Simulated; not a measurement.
# MgS: Seebeck coefficient, conductivity and power factor with electrons

MgS, hexagonal, space group P6₃mc (No. 186), with a = 3.984 Å and c = 6.356 Å, at 300 K. Bands from the unnamed code (LDA, 18 × 18 × 10 k-points) were interpolated to a fine mesh. The curves assume rigid bands and one relaxation time τ for all carriers.

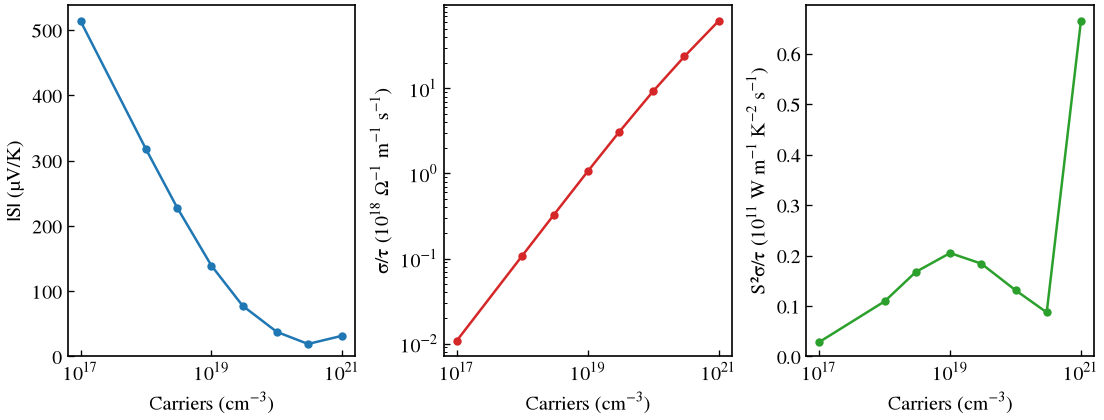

Here S²σ/τ still rises at 10²¹ cm⁻³, the heaviest doping shown, where |S| is 32 µV/K. To turn this into a power factor one needs τ, which these bands don't give: with τ = 10 fs it would be 6.6 µW cm⁻¹ K⁻². Whether the crystal can be doped that far is another question. MgS normally takes another structure (Fm3̄m).

Values given without a source come from calculations.

Wall times in the study that this comes from, which may hold more runs than are used here (unnamed code, LDA, MgS, 4 atoms, k-mesh 6×6×4, cutoff 420 eV), all on 4 threads of Arm Neoverse V1, shared host:

| run | dense mesh | runs | wall time |
| --- | --- | --- | --- |
| SCF | – | 1 | 0.94 s |
| relaxation of atoms | – | 1 | 2.1 s |
| SCF, dense-mesh levels and bands, from a saved state | 18×18×10 | 1 | 11 s |
| SCF and states at listed k-points, from a saved state | – | 3 | 2 to 7.7 s each |
